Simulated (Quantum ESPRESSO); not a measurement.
# FeSb: parallel and opposed starts, part 2 of 2

Does FeSb prefer parallel or opposed moments, or none?

Quantum ESPRESSO 7.5; PBE; plane waves with GBRV 1.5 PBE potentials, no spin-orbit coupling.

So far, absolute magnetization (μB): step 2 (start 1: ferro ++) 3.95.

The database entry behind the starting cell differs from later determinations by our own check (0.1 to 0.3 % short, probably kX units), so it need not match the best structure at ambient conditions.

### Step 4. Run 3, typed as antiferro +−

pw.in reads:

```
&CONTROL
  calculation = 'scf'
  prefix = 'pwscf'
  outdir = './tmp'
  pseudo_dir = './pseudo'
  disk_io = 'nowf'
/
&SYSTEM
  ibrav = 0
  nat = 4
  ntyp = 3
  ecutwfc = 40
  ecutrho = 280
  nbnd = 41
  occupations = 'smearing'
  smearing = 'fd'
  degauss = 0.00999582
  nspin = 2
  starting_magnetization(1) = 0.175
  starting_magnetization(2) = -0.175
  starting_magnetization(3) = 0
/
&ELECTRONS
  conv_thr = 8d-09
  electron_maxstep = 150
  mixing_beta = 0.3
/
ATOMIC_SPECIES
Fe1    55.8450 fe_pbe_v1.5.uspp.F.UPF
Fe2    55.8450 fe_pbe_v1.5.uspp.F.UPF
Sb    121.7600 sb_pbe_v1.4.uspp.F.UPF
CELL_PARAMETERS angstrom
   4.0600000000    0.0000000000    0.0000000000
  -2.0300000000    3.5160631394    0.0000000000
   0.0000000000    0.0000000000    5.1300000000
ATOMIC_POSITIONS crystal
Fe1     0.0000000000    0.0000000000    0.0000000000
Fe2     0.0000000000    0.0000000000    0.5000000000
Sb      0.3333333333    0.6666666667    0.2500000000
Sb      0.6666666667    0.3333333333    0.7500000000
K_POINTS automatic
8 8 8 0 0 0
```

The run is started by

```bash
$ OMP_NUM_THREADS=1 mpirun -n 4 pw.x -nk 4 -in pw.in > pw.out
```

Output:

```text
     [... lines left out ...]
Program PWSCF v.7.5 starts
     [... lines left out ...]
     number of atoms/cell      =            4
     [... lines left out ...]
     number of electrons       =        62.00
     number of Kohn-Sham states=           41
     kinetic-energy cutoff     =      40.0000  Ry
     charge density cutoff     =     280.0000  Ry
     scf convergence threshold =      8.0E-09
     [... lines left out ...]
     12 Sym. Ops., with inversion, found
     [... lines left out ...]
     number of k points=    65  Fermi-Dirac smearing, width (Ry)=  0.0100
     [... lines left out ...]
     iteration # 23     ecut=    40.00 Ry     beta= 0.30
     [... lines left out ...]
     Magnetic moment per site  (integrated on atomic sphere of radius R)
     atom   1 (R=0.261)  charge= 14.6371  magn=  1.2809
     atom   2 (R=0.261)  charge= 14.6371  magn= -1.2810
     atom   3 (R=0.271)  charge= 12.1468  magn=  0.0000
     atom   4 (R=0.271)  charge= 12.1468  magn=  0.0000
     [... lines left out ...]
     the Fermi energy is    14.3376 ev
!    total energy              =    -870.56702383 Ry
     estimated scf accuracy    <          1.7E-09 Ry
     smearing contrib. (-TS)   =      -0.02802299 Ry
     [... lines left out ...]
     total magnetization       =    -0.00 Bohr mag/cell
     absolute magnetization    =     2.82 Bohr mag/cell
     convergence has been achieved in  23 iterations
```

Elapsed: 2.6 min, on 4 MPI ranks of Arm Neoverse N1, shared host; peak memory 0.58 GiB.

Spin moment in the atom's sphere by atom:

| atom | spin moment in the atom's sphere (μB) |
| --- | --- |
| Fe1 | 1.28 |
| Fe2 | -1.28 |
| Sb3 | 0.00 |
| Sb4 | 0.00 |

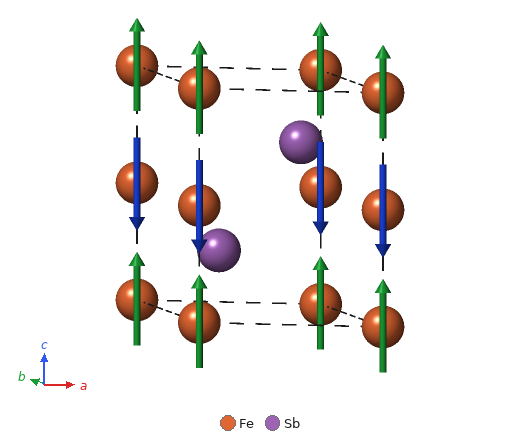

Spin moment in the atom's sphere as arrows, the longest 1.28 μB. Up and down stand for the sign. Arrows give size and sign along the axis of quantisation, drawn up and down the page. The two directions have two colours. Some periodic images of atoms are drawn too.

Read from the output:

| Property | Result |
| --- | --- |
| smearing term TS | 0.3813 eV |
| magnetization | 0 μB |
| absolute magnetization | 2.818 μB |
| final state | antiferromagnetic |

### Step 5. Start 4: antiferro q=(0,1/2,0) +−+−

This order needs a doubled cell of 8 atoms.

pw.in reads:

```
&CONTROL
  calculation = 'scf'
  prefix = 'pwscf'
  outdir = './tmp'
  pseudo_dir = './pseudo'
  disk_io = 'nowf'
/
&SYSTEM
  ibrav = 0
  nat = 8
  ntyp = 3
  ecutwfc = 40
  ecutrho = 280
  nbnd = 77
  occupations = 'smearing'
  smearing = 'fd'
  degauss = 0.00999582
  nspin = 2
  starting_magnetization(1) = 0.175
  starting_magnetization(2) = -0.175
  starting_magnetization(3) = 0
/
&ELECTRONS
  conv_thr = 1.6d-08
  electron_maxstep = 150
  mixing_beta = 0.3
/
ATOMIC_SPECIES
Fe1    55.8450 fe_pbe_v1.5.uspp.F.UPF
Fe2    55.8450 fe_pbe_v1.5.uspp.F.UPF
Sb    121.7600 sb_pbe_v1.4.uspp.F.UPF
CELL_PARAMETERS angstrom
   4.0600000000    0.0000000000    0.0000000000
  -4.0600000000    7.0321262788    0.0000000000
   0.0000000000    0.0000000000    5.1300000000
ATOMIC_POSITIONS crystal
Fe1     0.0000000000    0.0000000000    0.0000000000
Fe2     0.0000000000    0.5000000000    0.0000000000
Fe1     0.0000000000    0.0000000000    0.5000000000
Fe2     0.0000000000    0.5000000000    0.5000000000
Sb      0.3333333333    0.3333333334    0.2500000000
Sb      0.3333333333    0.8333333333    0.2500000000
Sb      0.6666666667    0.1666666666    0.7500000000
Sb      0.6666666667    0.6666666666    0.7500000000
K_POINTS automatic
8 4 8 0 0 0
```

Output:

```text
     [... lines left out ...]
Program PWSCF v.7.5 starts
     [... lines left out ...]
     number of atoms/cell      =            8
     [... lines left out ...]
     number of electrons       =       124.00
     number of Kohn-Sham states=           77
     kinetic-energy cutoff     =      40.0000  Ry
     charge density cutoff     =     280.0000  Ry
     scf convergence threshold =      1.6E-08
     [... lines left out ...]
      8 Sym. Ops., with inversion, found ( 4 have fractional translation)
     [... lines left out ...]
     number of k points=    65  Fermi-Dirac smearing, width (Ry)=  0.0100
     [... lines left out ...]
     iteration # 15     ecut=    40.00 Ry     beta= 0.30
     [... lines left out ...]
     Magnetic moment per site  (integrated on atomic sphere of radius R)
     atom   1 (R=0.261)  charge= 14.6227  magn=  1.9201
     atom   2 (R=0.261)  charge= 14.6221  magn= -1.9202
     atom   3 (R=0.261)  charge= 14.6227  magn=  1.9201
     atom   4 (R=0.261)  charge= 14.6221  magn= -1.9202
     atom   5 (R=0.271)  charge= 12.1541  magn=  0.0197
     atom   6 (R=0.271)  charge= 12.1547  magn= -0.0197
     atom   7 (R=0.271)  charge= 12.1547  magn= -0.0197
     atom   8 (R=0.271)  charge= 12.1541  magn=  0.0197
     [... lines left out ...]
     the Fermi energy is    14.3824 ev
!    total energy              =   -1741.19094591 Ry
     estimated scf accuracy    <          8.5E-09 Ry
     smearing contrib. (-TS)   =      -0.03337135 Ry
     [... lines left out ...]
     total magnetization       =    -0.00 Bohr mag/cell
     absolute magnetization    =     8.42 Bohr mag/cell
     convergence has been achieved in  15 iterations
```

Wall time 9.1 min (4 MPI ranks); peak memory 1.3 GiB; 36 min of CPU time.

Numbers from this step:

```yaml
smearing_term_ts: 0.4540 eV
magnetization: 0 μB
absolute_magnetization: 8.417 μB
final_state: antiferromagnetic
largest_moment: 1.920 μB
```

### Step 6. Run 5 (no spin polarisation)

pw.in reads:

```
&CONTROL
  calculation = 'scf'
  prefix = 'pwscf'
  outdir = './tmp'
  pseudo_dir = './pseudo'
  disk_io = 'nowf'
/
&SYSTEM
  ibrav = 0
  nat = 4
  ntyp = 2
  ecutwfc = 40
  ecutrho = 280
  nbnd = 41
  occupations = 'smearing'
  smearing = 'fd'
  degauss = 0.00999582
/
&ELECTRONS
  conv_thr = 8d-09
  electron_maxstep = 150
  mixing_beta = 0.3
/
ATOMIC_SPECIES
Fe     55.8450 fe_pbe_v1.5.uspp.F.UPF
Sb    121.7600 sb_pbe_v1.4.uspp.F.UPF
CELL_PARAMETERS angstrom
   4.0600000000    0.0000000000    0.0000000000
  -2.0300000000    3.5160631394    0.0000000000
   0.0000000000    0.0000000000    5.1300000000
ATOMIC_POSITIONS crystal
Fe      0.0000000000    0.0000000000    0.0000000000
Fe      0.0000000000    0.0000000000    0.5000000000
Sb      0.3333333333    0.6666666667    0.2500000000
Sb      0.6666666667    0.3333333333    0.7500000000
K_POINTS automatic
8 8 8 0 0 0
```

Output:

```text
     [... lines left out ...]
Program PWSCF v.7.5 starts
     [... lines left out ...]
     number of atoms/cell      =            4
     [... lines left out ...]
     number of electrons       =        62.00
     number of Kohn-Sham states=           41
     kinetic-energy cutoff     =      40.0000  Ry
     charge density cutoff     =     280.0000  Ry
     scf convergence threshold =      8.0E-09
     [... lines left out ...]
     24 Sym. Ops., with inversion, found (12 have fractional translation)
     [... lines left out ...]
     number of k points=    50  Fermi-Dirac smearing, width (Ry)=  0.0100
     [... lines left out ...]
     iteration # 12     ecut=    40.00 Ry     beta= 0.30
     [... lines left out ...]
     the Fermi energy is    14.1757 ev
!    total energy              =    -870.56439815 Ry
     estimated scf accuracy    <          5.7E-09 Ry
     smearing contrib. (-TS)   =      -0.02708162 Ry
     [... lines left out ...]
     convergence has been achieved in  12 iterations
```

Elapsed: 34 s, on 4 MPI ranks; peak memory 0.44 GiB.

Read from the output:

```
smearing term TS : 0.3685 eV
final state      : non-magnetic (no spin polarisation)
```

### Step 7. Energies of the orders

An order is kept where moments of 0.15 μB or more survive with the typed signs; meshes match where a doubled cell samples the same k points as the first cell.

Orders:

| start | final state | typed order kept | energy over the lowest (meV a seeded atom) | largest site moment (μB) | net moment (μB a cell of the first run) | mesh matched | CPU time (s) |
| --- | --- | --- | --- | --- | --- | --- | --- |
| ferro ++ | ferromagnetic | yes | 46.07 | 1.773 | 3.302 | yes | 339.7 |
| antiferro q=(0,1/2,1/2) +-+- | antiferromagnetic | yes | 76.21 | 1.852 | 0 | yes | 2468 |
| antiferro +- | antiferromagnetic | yes | 193.5 | 1.281 | 0 | yes | 632 |
| antiferro q=(0,1/2,0) +-+- | antiferromagnetic | yes | 0 | 1.92 | 0 | yes | 2173 |
| no spin polarisation | non-magnetic | - | 211.4 | 0 | 0 | yes | 135.4 |

### Step 8. Results

| Quantity | Value |
| --- | --- |
| lowest state found | antiferromagnetic (from antiferro q=(0,1/2,0) +-+-) |
| largest site moment | 1.92 μB |
| next state with moments | ferromagnetic, 46.1 meV a seeded atom higher |
| state without moments | 211 meV a seeded atom higher |

The smearing terms TS of the orders run from 114 to 191 meV a seeded atom, so the differences would change at a smaller width: an order with a larger TS is lowered more by the smearing. This is the lowest of 5 collinear or spinless starts, no proof of the ground state. Energies are free energies at an electronic temperature of 1580 K, which lowers moments and differences where the moments are itinerant.

[Logs and program files are shortened in this print: banners, set-up blocks, solver, clock and traceback lines can be left out without a mark of their own.]

[Logs are printed without paths, hosts, clocks, repeated set-up lines and the standing remarks that a program may print on its own settings, such as how far it seeks lower states.]

[Hosts, paths, dates, database ids (printed as entryN), source tags and the programs' standing remarks are cut or masked in the printed files.]

[Where a cell is said to come from a database of computed structures, the database is the Materials Project.]
